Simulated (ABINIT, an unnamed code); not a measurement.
# B2O3 (Cmc2_1): Bethe-Salpeter spectra with ABINIT, part 2 of 3

Wanted: excitons and ε₂ of B2O3 (Cmc2_1), with cost.

ABINIT 10.8.3 and the unnamed code; LDA and many-body steps on it, plane waves. Known limits of the many-body steps: not at the basis limit; coarse k mesh; bindings not settled in the k mesh.

So far. Step 5 (Excitons): The lowest state lies at 10.238 eV, 1.442 eV under the direct gap. Step 6 (Triplet (no exchange term)): The lowest triplet lies at 10.070 eV; without spin-orbit coupling triplets are dark, so no spectrum is read.

### 7. Beyond Tamm-Dancoff

Level of this step: Bethe-Salpeter equation on LDA with a scissors shift, plane waves, norm-conserving pseudopotentials (ABINIT).

Input file run.abi:

```
acell 3*1.0 Angstrom
rprim 
  3.908652957500 -2.309224812200 0.000000000000
  3.908652957500 2.309224812200 0.000000000000
  0.000000000000 0.000000000000 4.133428500000
ntypat 2
znucl 5 8
natom 10
typat 1 1 1 1 2 2 2 2 2 2
xred 
  0.324448730000 0.005559930000 0.432205470000
  0.675551270000 0.994440070000 0.932205470000
  0.005559930000 0.324448730000 0.932205470000
  0.994440070000 0.675551270000 0.432205470000
  0.245118930000 0.754881070000 0.499814370000
  0.754881070000 0.245118930000 0.999814370000
  0.660523020000 0.921122190000 0.581586350000
  0.339476980000 0.078877810000 0.081586350000
  0.921122190000 0.660523020000 0.081586350000
  0.078877810000 0.339476980000 0.581586350000
pp_dirpath "pseudos"
pseudos "B.upf, O.upf"
ecut 36
ngkpt 3 3 2
nshiftk 1
shiftk 0 0 0
kptopt 1
chksymbreak 0
istwfk *1
occopt 1
irdwfk 1
optdriver 99
bs_calctype 1
mbpt_sciss 2.954 eV
bs_loband 17
nband 30
bs_exchange_term 1
bs_coulomb_term 11
bs_coupling 1
bs_algorithm 1
bs_freq_mesh 0 16 0.1 eV
zcut 0.15 eV
ecuteps 3.6
ecutwfn 18
inclvkb 2
irdscr 1
indata_prefix "in"
outdata_prefix "out"
tmpdata_prefix "tmp"
```

Run with:

```
$ OMP_NUM_THREADS=1 mpirun -n 4 abinit run.abi > log
```

Numbers of over 12 decimals in the logs are rounded to 6 here.

The program printed:

```text
.Version 10.8.3 of ABINIT. v10.8.2 released Aug 2026.

 Symmetries : space group Cm c 2_1 (# 36); Bravais oC (1-face-center ortho.)
[... echo of the input left out ...]
== DATASET  1 ==================================================================
-   mpi_nproc: 4, omp_nthreads: 1 (-1 if OMP is not activated)

--- !DatasetInfo
iteration_state: {dtset: 1, }
dimensions: {natom: 10, nkpt: 8, mband: 30, nsppol: 1, nspinor: 1, nspden: 1, mpw: 1850, }
cutoff_energies: {ecut:  18.0, pawecutdg:  -1.0, }
electrons: {nelect:   4.80000000E+01, charge:   0.00000000E+00, occopt:   1.00000000E+00, tsmear:   1.00000000E-02, }

 Exciton: Calculation of dielectric properties by solving the Bethe-Salpeter equation
 in frequency domain and reciprocal space on a transitions basis set.
 Based on a program developed by L. Reining, V. Olevano, F. Sottile,
 S. Albrecht, and G. Onida. Incorporated in ABINIT by M. Giantomassi.

.Using double precision arithmetic ; gwpc =  8

[... cell and pseudopotentials left out ...]
--------------------------------------------------------------------------------

 ==== K-mesh for the wavefunctions ====
 Number of points in the irreducible wedge :     8
[... list of points left out ...]
 Together with  4 symmetry operations and time-reversal symmetry
 yields    18 points in the full Brillouin Zone.

 ==== Q-mesh for the screening function ====
 Number of points in the irreducible wedge :     8
[... list of points left out ...]
 Together with  4 symmetry operations and time-reversal symmetry
 yields    18 points in the full Brillouin Zone.

 vcoul_init : cutoff-mode = AUXILIARY_FUNCTION
 q-points for optical limit:   1
     1)      0.000010    0.000020    0.000030
 setmesh: FFT mesh size selected  =    24x   24x   24
[...]
q = (  0.000000  0.000000  1.243167) [r.l.u.]
 q = (  1.175564  1.175564  0.000000) [r.l.u.]
 q = ( -0.694521  0.694521  0.000000) [r.l.u.]
 q = (  0.000000  0.000000  1.243167) [r.l.u.]
 Number of electrons calculated from density =   47.9395; Expected =   48.0000
 average of density, n =  0.095206
 r_s =    1.3586
 omega_plasma =   29.7637 [eV]

. Writing resonant excitonic Hamiltonian on file out_BSR; file size=   0.01 [Gb].
. Writing coupling excitonic Hamiltonian on file out_BSC; file size=   0.01 [Gb].
. Direct diagonalization of the full excitonic Hamiltonian, Matrix size= 1728
. Using LAPACK sequential version to solve FHv = ev with H positive definite.
 First excitonic eigenvalue:   10.29 [eV].
 Last  excitonic eigenvalue:   17.17 [eV].

 GW  direct gap      11.68  0.00 [eV]
 EXC direct gap      10.29  0.00 [eV]
 EXC binding energy   1.39  0.00 [eV]

 Excitonic eigenvalues up to the GW energy gap [eV]
865 ( 10.29  0.00)
866 ( 10.33  0.00)
867 ( 10.37  0.00)
[...]
950 ( 11.66  0.00)
951 ( 11.67  0.00)

 Macroscopic dielectric function:
 omega [eV] <KS_RPA_nlf>  <GW_RPA_nlf>  <BSE>
   0.0000   1.7422   0.0000   1.5860   0.0000   1.6789   0.0000
   0.1000   1.7422   0.0002   1.5861   0.0001   1.6789   0.0001
   0.2000   1.7424   0.0004   1.5862   0.0002   1.6791   0.0003
[...]
0.8000   1.7461   0.0015   1.5879   0.0007   1.6820   0.0012
   0.9000   1.7472   0.0017   1.5885   0.0008   1.6828   0.0013

 Writing KS-RPA macroscopic dielectric function without local fields to file: out_RPA_NLF_MDF
 Writing GW-RPA macroscopic dielectric function without local fields to file: out_GW_NLF_MDF
 Writing EXC Macroscopic dielectric function to file: out_EXC_MDF

== END DATASET(S) ==============================================================
================================================================================

 -outvars: echo values of variables after computation  --------
           etotal      0.0000000000E+00
            nband          30
             nkpt           8
          spgroup          36
 [... the other variables as echoed above ...]

 Calculation completed.
```

Hardware: 4 MPI ranks of Arm Neoverse V2, shared host.

Numbers from this step:

```
direct gap of the transition levels              : 11.68 eV
transitions in the window                        : 864
lowest state                                     : 10.29 eV
binding of the lowest state below the direct gap : 1.389 eV
Coulomb term of one mesh cell                    : 1.274 eV
```

The binding is 1.1 times the screened Coulomb term of one mesh cell (1.27 eV), so it is not shown settled.

The lowest state lies at 10.290 eV, 1.389 eV under the direct gap.

The ε₂ has structure finer than the step of the table below, so its rows give means over 1 eV, whole bins alone (the curve runs from 0 to 15.9 eV). Peaks (eV: height): BSE 10.4: 5.68, 11.6: 3.54; no electron-hole interaction 13.0: 3.55, 14.0: 3.56, 14.8: 3.74; Kohn-Sham, no shift 10.0: 3.55, 11.8: 3.80, 13.2: 2.34.

Mean over the three Cartesian directions of q; broadening 0.15 eV; transition window only. Limits: finite bands, cutoff and mesh; coarse k mesh; exciton not shown settled in the k mesh. The ε₂ by photon energy; means over each step:

| photon energy (eV) | BSE | no electron-hole interaction | Kohn-Sham, no shift |
| --- | --- | --- | --- |
| 1 | 0.00153 | 9.4e-4 | 0.00197 |
| 2 | 0.00321 | 0.00194 | 0.00416 |
| 3 | 0.00523 | 0.00307 | 0.00684 |
| 4 | 0.00784 | 0.00445 | 0.0106 |
| 5 | 0.0116 | 0.00621 | 0.0162 |
| 6 | 0.0175 | 0.00859 | 0.0262 |
| 7 | 0.0280 | 0.0121 | 0.0478 |
| 8 | 0.0510 | 0.0177 | 0.135 |
| 9 | 0.128 | 0.0278 | 1.20 |
| 10 | 1.76 | 0.0503 | 2.95 |
| 11 | 3.08 | 0.149 | 2.99 |
| 12 | 2.81 | 1.28 | 2.94 |
| 13 | 2.33 | 2.96 | 1.73 |
| 14 | 1.33 | 3.03 | 0.639 |
| 15 | 0.871 | 2.89 | 0.309 |

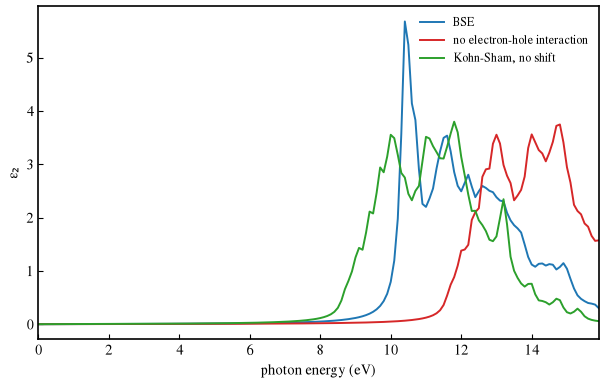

ε₂ against photon energy.

### 8. Dielectric constant by perturbation theory

This step: unnamed code; DFT, LDA, linear response to an electric field, plane waves, PAW.

The response to a uniform field gives ε∞, a yardstick for the screening that GW builds on its mesh.

Input file input.yaml:

```yaml
crystal:
  lattice:
    - [3.9086529575, -2.3092248122, 0.0]
    - [3.9086529575, 2.3092248122, 0.0]
    - [0.0, 0.0, 4.1334285]
  atoms:
    - { symbol: B, position: [0.32444873, 0.00555993, 0.43220547] }
    - { symbol: B, position: [0.67555127, 0.99444007, 0.93220547] }
    - { symbol: B, position: [0.00555993, 0.32444873, 0.93220547] }
    - { symbol: B, position: [0.99444007, 0.67555127, 0.43220547] }
    - { symbol: O, position: [0.24511893, 0.75488107, 0.49981437] }
    - { symbol: O, position: [0.75488107, 0.24511893, 0.99981437] }
    - { symbol: O, position: [0.66052302, 0.92112219, 0.58158635] }
    - { symbol: O, position: [0.33947698, 0.07887781, 0.08158635] }
    - { symbol: O, position: [0.92112219, 0.66052302, 0.08158635] }
    - { symbol: O, position: [0.07887781, 0.33947698, 0.58158635] }
kpoints:
  mp_grid: { grid: [6, 6, 6] }
hamiltonian:
  xc: lda
scf:
  occupations: { method: fixed }
dielectric: {}
```

Run with:

```
$ dft run input.yaml --threads 4 --pin off --max-ram 5529MiB --backend cpu --events-out ev --progress --plain --runs-dir out
```

The program printed:

```text
Engine: dft, aarch64-unknown-linux-gnu
Pseudopotentials: kind: paw
Pseudopotential: B, paw, valence charge 3, recommended cutoff 420 eV (normal), B.paw
Pseudopotential: O, paw, valence charge 6, recommended cutoff 420 eV (normal), O.paw
Functional definition: SPW92
  exchange = slater_x
  correlation = pw_c
Crystal: 10 atoms, lattice volume = 74.616 Å³
[...]
site 5:
[...]
site 6:
[...]
site 7:
[...]
site 8:
[...]
-0.24755    0.16216   -1.92442
    site 9:
        -1.39120   -0.50782    0.39249
        -0.52194   -1.84673   -0.10145
         0.24755   -0.16216   -1.92442
  Z* charge neutrality: 1.450e-5 e pre-enforcement
  k-mesh period / interband length: 24.8 Å / 1.08 Å = 23.07 at k = (0.0000, 0.0000, 0.0000), direct gap 8.678 eV — 14 or more, which is no proof of convergence
[key lines of the parts left out:]
SCF converged after 9 iterations
Free energy (F): -3940.508911 eV
Fermi energy:    5.619807 eV
```

It took 45 s on 4 threads; peak memory 1.2 GiB.

The field response gives a mean ε∞ of 3.03, which the model screening below takes as its input.

### 9. Model screening

This step: ABINIT 10.8.3; Bethe-Salpeter equation on LDA with a scissors shift, plane waves, norm-conserving pseudopotentials.

Edit run.abi of step 7 so:

```diff
@@ -34,9 +34,9 @@
 mbpt_sciss 2.954 eV
-bs_loband 17
-nband 30
+bs_loband 15
+nband 34
 bs_exchange_term 1
-bs_coulomb_term 11
-bs_coupling 1
-bs_algorithm 1
-bs_freq_mesh 0 16 0.1 eV
+bs_coulomb_term 21
+bs_coupling 0
+bs_algorithm 2
+bs_freq_mesh 0 18 0.1 eV
 zcut 0.15 eV
@@ -45,3 +45,6 @@
 inclvkb 2
-irdscr 1
+mdf_epsinf 3.03
+irdden 1
+bs_haydock_niter 300
+bs_haydock_tol -0.02 0
 indata_prefix "in"
```

Run with:

```
$ OMP_NUM_THREADS=1 mpirun -n 4 abinit run.abi > log
```

The program printed:

```text
.Version 10.8.3 of ABINIT. v10.8.2 released Aug 2026.

 Symmetries : space group Cm c 2_1 (# 36); Bravais oC (1-face-center ortho.)
[... echo of the input left out ...]
== DATASET  1 ==================================================================
-   mpi_nproc: 4, omp_nthreads: 1 (-1 if OMP is not activated)

--- !DatasetInfo
iteration_state: {dtset: 1, }
dimensions: {natom: 10, nkpt: 8, mband: 34, nsppol: 1, nspinor: 1, nspden: 1, mpw: 1850, }
cutoff_energies: {ecut:  18.0, pawecutdg:  -1.0, }
[...]
0.1000   2.2041   0.0003   1.9687   0.0001   2.1506   0.0002
   0.2000   2.2044   0.0005   1.9688   0.0003   2.1508   0.0004
[...]
0.8000   2.2095   0.0021   1.9714   0.0010   2.1552   0.0018
   0.9000   2.2109   0.0023   1.9722   0.0012   2.1564   0.0020

== END DATASET(S) ==============================================================
================================================================================

 -outvars: echo values of variables after computation  --------
           etotal      0.0000000000E+00
            nband          34
             nkpt           8
          spgroup          36
 [... the other variables as echoed above ...]

 Calculation completed.
```

This step gave:

* direct gap of the transition levels: 11.68 eV
* transitions in the window: 1800
* Coulomb term of one mesh cell: 1.223 eV

### 10. Empty states on the mesh, 3×3×4 mesh, 46 bands

This step: DFT, LDA, plane waves, norm-conserving pseudopotentials.

Edit run.abi of step 9 so:

```diff
@@ -23,28 +23,15 @@
 ecut 36
-ngkpt 3 3 2
+ngkpt 3 3 4
 nshiftk 1
-shiftk 0 0 0
-kptopt 1
+shiftk 0.11 0.21 0.31
+kptopt 3
 chksymbreak 0
+iscf -2
+irdden 1
 istwfk *1
-occopt 1
-irdwfk 1
-optdriver 99
-bs_calctype 1
-mbpt_sciss 2.954 eV
-bs_loband 15
-nband 34
-bs_exchange_term 1
-bs_coulomb_term 21
-bs_coupling 0
-bs_algorithm 2
-bs_freq_mesh 0 18 0.1 eV
-zcut 0.15 eV
-ecuteps 3.6
-ecutwfn 18
-inclvkb 2
-mdf_epsinf 3.03
-irdden 1
-bs_haydock_niter 300
-bs_haydock_tol -0.02 0
+nband 46
+nbdbuf 4
+tolwfr 1e-09
+nstep 60
+prtvol 0
 indata_prefix "in"
```

The program printed:

```text
.Version 10.8.3 of ABINIT. v10.8.2 released Aug 2026.

 Symmetries : space group Cm c 2_1 (# 36); Bravais oC (1-face-center ortho.)
[... echo of the input left out ...]
== DATASET  1 ==================================================================
-   mpi_nproc: 4, omp_nthreads: 1 (-1 if OMP is not activated)

--- !DatasetInfo
iteration_state: {dtset: 1, }
dimensions: {natom: 10, nkpt: 36, mband: 46, nsppol: 1, nspinor: 1, nspden: 1, mpw: 5215, }
cutoff_energies: {ecut:  36.0, pawecutdg:  -1.0, }
[...]
0.42074    0.43694    0.45452    0.48861    0.49131    0.53437    0.55356    0.55684
   0.58088    0.58848    0.60912    0.61724    0.62795    0.64296    0.66259    0.70454
   0.70553    0.76086    0.77155    0.84391    0.85940    0.86320
 prteigrs : prtvol=0 or 1, do not print more k-points.

== END DATASET(S) ==============================================================
================================================================================

 -outvars: echo values of variables after computation  --------
            nband          46
             nkpt          36
          spgroup          36
 [... the other variables as echoed above ...]

 Calculation completed.
```

Hardware: 4 MPI ranks.

Numbers from this step:

```
gap                                                           : 8.589 eV
k of the valence top                                          : 0.0367, 0.07, -0.4225
k of the conduction bottom                                    : 0.0367, 0.07, 0.0775
least direct gap                                              : 8.854 eV
k points computed                                             : 36
lowest point of the top converged band, above the valence top : 16.67 eV
```

On this mesh the gap is 8.589 eV.

### 11. Denser, shifted k mesh (3×3×4)

This step: Bethe-Salpeter equation on LDA with a scissors shift, plane waves, norm-conserving pseudopotentials.

Edit run.abi of step 10 so:

```diff
@@ -28,10 +28,23 @@
 chksymbreak 0
-iscf -2
+istwfk *1
+occopt 1
+irdwfk 1
+optdriver 99
+bs_calctype 1
+mbpt_sciss 2.954 eV
+bs_loband 15
+nband 35
+bs_exchange_term 1
+bs_coulomb_term 21
+bs_coupling 0
+bs_algorithm 2
+bs_freq_mesh 0 18 0.1 eV
+zcut 0.15 eV
+ecuteps 3
+ecutwfn 18
+inclvkb 2
+mdf_epsinf 3.03
 irdden 1
-istwfk *1
-nband 46
-nbdbuf 4
-tolwfr 1e-09
-nstep 60
-prtvol 0
+bs_haydock_niter 300
+bs_haydock_tol -0.02 0
 indata_prefix "in"
```

The program printed:

```text
.Version 10.8.3 of ABINIT. v10.8.2 released Aug 2026.

 Symmetries : space group Cm c 2_1 (# 36); Bravais oC (1-face-center ortho.)
[... echo of the input left out ...]
== DATASET  1 ==================================================================
-   mpi_nproc: 4, omp_nthreads: 1 (-1 if OMP is not activated)

--- !DatasetInfo
iteration_state: {dtset: 1, }
dimensions: {natom: 10, nkpt: 36, mband: 35, nsppol: 1, nspinor: 1, nspden: 1, mpw: 1856, }
cutoff_energies: {ecut:  18.0, pawecutdg:  -1.0, }
[...]
0.1000   2.2415   0.0003   2.0000   0.0001   2.1895   0.0002
   0.2000   2.2417   0.0005   2.0001   0.0003   2.1897   0.0004
[...]
0.8000   2.2469   0.0021   2.0027   0.0011   2.1942   0.0018
   0.9000   2.2484   0.0024   2.0035   0.0012   2.1955   0.0020

== END DATASET(S) ==============================================================
================================================================================

 -outvars: echo values of variables after computation  --------
           etotal      0.0000000000E+00
            nband          35
             nkpt          36
          spgroup          36
 [... the other variables as echoed above ...]

 Calculation completed.
```

Numbers from this step:

```
direct gap of the transition levels : 11.81 eV
transitions in the window           : 3960
Coulomb term of one mesh cell       : 0.9708 eV
```

The ε₂ has structure finer than the step of the table below, so its rows give means over 2 eV, whole bins alone (the curve runs from 0 to 18 eV). Peaks (eV: height): BSE 10.6: 7.31; no electron-hole interaction 16.6: 4.22; Kohn-Sham, no shift 13.6: 4.23.

Mean over the three Cartesian directions of q; broadening 0.15 eV; transition window only. Limits: finite bands, cutoff and mesh; coarse k mesh; exciton not shown settled in the k mesh. Table of ε₂ by photon energy; means over each step:

| photon energy (eV) | BSE | no electron-hole interaction | Kohn-Sham, no shift |
| --- | --- | --- | --- |
| 2 | 0.00489 | 0.00280 | 0.00572 |
| 4 | 0.0118 | 0.00633 | 0.0142 |
| 6 | 0.0254 | 0.0119 | 0.0338 |
| 8 | 0.0713 | 0.0236 | 0.234 |
| 10 | 1.98 | 0.0643 | 2.80 |
| 12 | 3.97 | 1.41 | 3.37 |
| 14 | 3.18 | 3.32 | 3.58 |
| 16 | 1.89 | 3.62 | 1.45 |

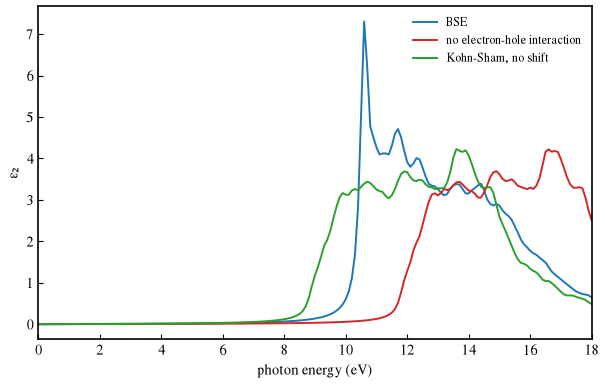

ε₂ against photon energy.

### 12. Empty states on the mesh, 3×3×4 mesh, 46 bands

This step: DFT, LDA, plane waves, norm-conserving pseudopotentials.

Edit run.abi of step 11 so:

```diff
@@ -28,23 +28,10 @@
 chksymbreak 0
+iscf -2
+irdden 1
 istwfk *1
-occopt 1
-irdwfk 1
-optdriver 99
-bs_calctype 1
-mbpt_sciss 2.954 eV
-bs_loband 15
-nband 35
-bs_exchange_term 1
-bs_coulomb_term 21
-bs_coupling 0
-bs_algorithm 2
-bs_freq_mesh 0 18 0.1 eV
-zcut 0.15 eV
-ecuteps 3
-ecutwfn 18
-inclvkb 2
-mdf_epsinf 3.03
-irdden 1
-bs_haydock_niter 300
-bs_haydock_tol -0.02 0
+nband 46
+nbdbuf 4
+tolwfr 1e-09
+nstep 60
+prtvol 0
 indata_prefix "in"
```

The program printed:

```text
.Version 10.8.3 of ABINIT. v10.8.2 released Aug 2026.

 Symmetries : space group Cm c 2_1 (# 36); Bravais oC (1-face-center ortho.)
[... echo of the input left out ...]
== DATASET  1 ==================================================================
-   mpi_nproc: 4, omp_nthreads: 1 (-1 if OMP is not activated)

--- !DatasetInfo
iteration_state: {dtset: 1, }
dimensions: {natom: 10, nkpt: 36, mband: 46, nsppol: 1, nspinor: 1, nspden: 1, mpw: 5215, }
cutoff_energies: {ecut:  36.0, pawecutdg:  -1.0, }
[...]
0.42074    0.43694    0.45452    0.48861    0.49131    0.53437    0.55356    0.55684
   0.58088    0.58848    0.60912    0.61724    0.62795    0.64296    0.66259    0.70454
   0.70553    0.76086    0.77155    0.84391    0.85940    0.86320
 prteigrs : prtvol=0 or 1, do not print more k-points.

== END DATASET(S) ==============================================================
================================================================================

 -outvars: echo values of variables after computation  --------
            nband          46
             nkpt          36
          spgroup          36
 [... the other variables as echoed above ...]

 Calculation completed.
```

This step gave:

- gap: 8.589 eV
- k of the valence top: 0.0367, 0.07, -0.4225
- k of the conduction bottom: 0.0367, 0.07, 0.0775
- least direct gap: 8.854 eV
- k points computed: 36
- lowest point of the top converged band, above the valence top: 16.67 eV

On this mesh the gap is 8.589 eV.

### 13. Denser, shifted k mesh (3×3×4)

This step: Bethe-Salpeter equation on LDA with a scissors shift, plane waves, norm-conserving pseudopotentials.

Edit run.abi of step 12 so:

```diff
@@ -28,10 +28,23 @@
 chksymbreak 0
-iscf -2
+istwfk *1
+occopt 1
+irdwfk 1
+optdriver 99
+bs_calctype 1
+mbpt_sciss 2.954 eV
+bs_loband 15
+nband 35
+bs_exchange_term 1
+bs_coulomb_term 21
+bs_coupling 0
+bs_algorithm 2
+bs_freq_mesh 0 18 0.1 eV
+zcut 0.15 eV
+ecuteps 3
+ecutwfn 18
+inclvkb 2
+mdf_epsinf 3.03
 irdden 1
-istwfk *1
-nband 46
-nbdbuf 4
-tolwfr 1e-09
-nstep 60
-prtvol 0
+bs_haydock_niter 300
+bs_haydock_tol -0.02 0
 indata_prefix "in"
```

The program printed:

```text
.Version 10.8.3 of ABINIT. v10.8.2 released Aug 2026.

 Symmetries : space group Cm c 2_1 (# 36); Bravais oC (1-face-center ortho.)
[... echo of the input left out ...]
== DATASET  1 ==================================================================
-   mpi_nproc: 4, omp_nthreads: 1 (-1 if OMP is not activated)

--- !DatasetInfo
iteration_state: {dtset: 1, }
dimensions: {natom: 10, nkpt: 36, mband: 35, nsppol: 1, nspinor: 1, nspden: 1, mpw: 1856, }
cutoff_energies: {ecut:  18.0, pawecutdg:  -1.0, }
[...]
0.1000   2.2415   0.0003   2.0000   0.0001   2.1895   0.0002
   0.2000   2.2417   0.0005   2.0001   0.0003   2.1897   0.0004
[...]
0.8000   2.2469   0.0021   2.0027   0.0011   2.1942   0.0018
   0.9000   2.2484   0.0024   2.0035   0.0012   2.1955   0.0020

== END DATASET(S) ==============================================================
================================================================================

 -outvars: echo values of variables after computation  --------
           etotal      0.0000000000E+00
            nband          35
             nkpt          36
          spgroup          36
 [... the other variables as echoed above ...]

 Calculation completed.
```

This step gave:

* direct gap of the transition levels: 11.81 eV
* transitions in the window: 3960
* Coulomb term of one mesh cell: 0.9708 eV

(Part 2 of 3 ends here.)

[Paths, hosts, dates, memory and timing lines, banners, echoed tables and standing remarks are left out of the program output.]

[Logs are printed without paths, hosts, clocks, repeated set-up lines and the standing remarks that a program may print on its own settings, such as how far it seeks lower states.]

[Runs of the session that timed out or met a known fault of the program may be left out.]

[Hosts, paths, dates, database ids (printed as entryN), source tags and the programs' standing remarks are cut or masked in the printed files.]

[G0W0 gaps are taken among the corrected bands and points alone; a level outside them can change the order at an edge.]

[Where the unnamed code stands beside ABINIT at settings called matched, ABINIT's density can come from a denser mesh and the files from another edition; pairs whose starting gaps differed by over 0.03 eV were left out, so agreement reads better than it is.]
